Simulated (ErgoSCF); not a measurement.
# PBE/pcseg-1 run of H2S (hydrogen sulfide)

We compute a single-point energy of H2S (hydrogen sulfide). 

The results are computed with ErgoSCF 3.8.

14 further runs of the same task are left out: 5 that didn't finish, 9 set aside as unsound or not needed.

## (1) The system as given

H2S: 3 atoms, total charge 0, spin state singlet. As SMILES, `S`. The shape is that of a PBE0-D4/def2-TZVP optimisation.

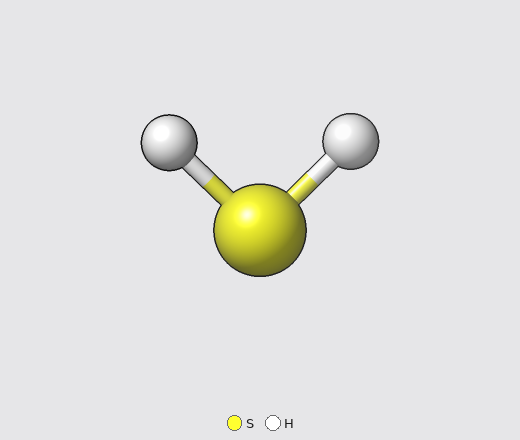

The structure, seen from a chosen angle (sulfur yellow, hydrogen white).

## (2) A single-point energy at PBE/pcseg-1

The input, ergo.in:

```
set_nthreads("env")
molecule_inline
S      0.93635929    -0.53025715     0.46090420
H      0.18500419     1.88537975     0.30689152
H     -1.12136348    -1.35512260    -0.76779572
EOF
scf.convergence_threshold = 1e-06
scf.use_diagonalization = 1
scf.max_number_of_iterations = 70
scf.output_mulliken_pop = 1
spin_polarization = 0
basis = "pcseg-1"
tmpdir = "."
XC.type = "GC2"
run "PBE"
```

The basis set pcseg-1 is read from a file made from the Basis Set Exchange's data (not shown).

Launch:

```bash
ergo < ergo.in
```

What values should one expect? Wanted: total energy; dipole moment.

Computed results:

Level: PBE/pcseg-1.

| quantity | value |
| --- | --- |
| total energy | -399.19746 Eh |
| dipole moment | 1.42 D |

Experiment gives 0.97 D for the dipole moment (NIST CCCBDB), so the computed value is 0.45 D (47 %) too high.

**Sources of the measured values.**

NIST CCCBDB quotes, for the gas: dipole moment 0.97 D.

Cost: the ErgoSCF run behind this (3 atoms in its input) needed 1.3 s of wall time on one thread of Arm Neoverse V1. The host was shared with other jobs, which can slow a run.
